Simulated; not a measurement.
# The crystal structure of ScCd

ScCd (space group Pm3̄m, No. 221); a = 3.543 Å. Cell and atoms were relaxed with PBE.

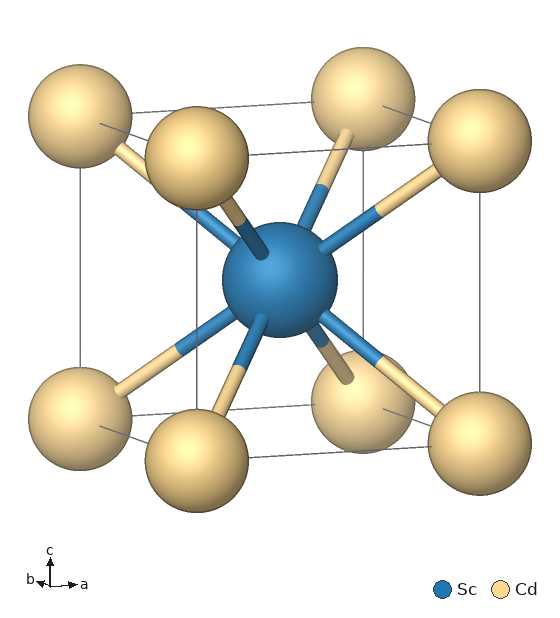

The frame is the conventional cell.

Around each Sc lie eight Cd and six Sc, eight at 3.07 Å and six at 3.54 Å. Each Cd has eight Sc neighbours, 3.07 Å away, at the corners of a regular cube.

With 1 formula unit in a cell of 44.5 Å³ the density is 5.88 g/cm³. Whether ScCd takes this structure at room conditions isn't tested here.

Measured cost: 6.5 s on 1 thread of Intel Xeon Platinum 8488C (Sapphire Rapids), shared host (cell relaxation, PBE, ScCd, 2 atoms, k-mesh 11×11×11, cutoff 420 eV).
